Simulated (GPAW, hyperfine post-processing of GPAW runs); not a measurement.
# Cs2MnS2: isotropic lines and sites in a paramagnetic 133Cs spectrum

Calculated values: DFT, revPBE+U, plane-wave PAW, GPAW setups, collinear spin, scalar-relativistic (GPAW), contact and point-dipole shifts scaled to 320 K with Θ = 0 K (a pure Curie law); spin-only moments, above the ordering temperature.

```xyz
10
Lattice="7.6869 -3.6858 0.0000 7.6869 3.6858 0.0000 -2.7502 0.0000 5.9044" Properties=species:S:1:pos:R:3 pbc="T T T"
Cs    9.5765   -1.1820    0.8832
Cs    3.0470    1.1820    5.0212
Cs    4.4221   -1.1820    2.0690
Cs    8.2014    1.1820    3.8354
Mn    6.9993   -3.6855    1.4761
Mn    5.6242    3.6855    4.4283
S     3.7066   -2.3543    5.3307
S     8.9170    2.3543    0.5737
S     7.5419   -2.3543    3.5259
S     5.0817    2.3543    2.3785
```

133Cs MAS at 9.4 T (52.9 MHz), 40 kHz, 320 K; contact and dipolar shift alone, no orbital or quadrupolar part; lines under 1.5 % of the strongest are left out. NMR lines, with heights relative to the strongest:

```tsv
position (ppm)	intensity
14260.2	2.2
15017.0	27
15773.7	100
16530.4	17
17287.1	6.6
```

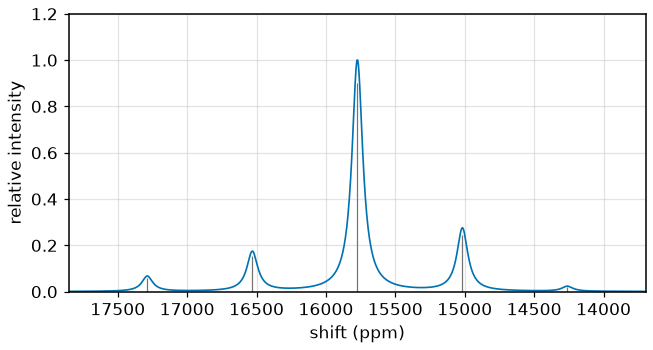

The NMR spectrum, broadened with Lorentzians of width 95 ppm; bars mark the lines.

Q: Find the isotropic shifts among the lines and assign them to the Cs sites.

Sidebands are spaced by 757 ppm (the spinning rate over the resonance of 52.9 MHz). An isotropic line need not be the tallest: it is the area-weighted centre of its own family of sidebands, and the one that stays put when the rate is changed. Isotropic shifts: 15774 ppm for atom 1 and the 3 atoms equivalent to it (8 Mn through links of 65 to 72° (6), 121 to 129° (4) and 152° (2)), reduced anisotropy 1273 ppm.

The run (GPAW, SCF, revPBE+U, spin-polarised, Cs2MnS2, 10 atoms, k-mesh 3×3×3, cutoff 500 eV) took 2.9 min on 4 MPI ranks of Arm Neoverse V1, shared host.

[Logs are printed without paths, hosts, clocks, repeated set-up lines and the standing remarks that a program may print on its own settings, such as how far it seeks lower states.]

[Hosts, paths, dates, database ids (printed as entryN), source tags and the programs' standing remarks are cut or masked in the printed files.]
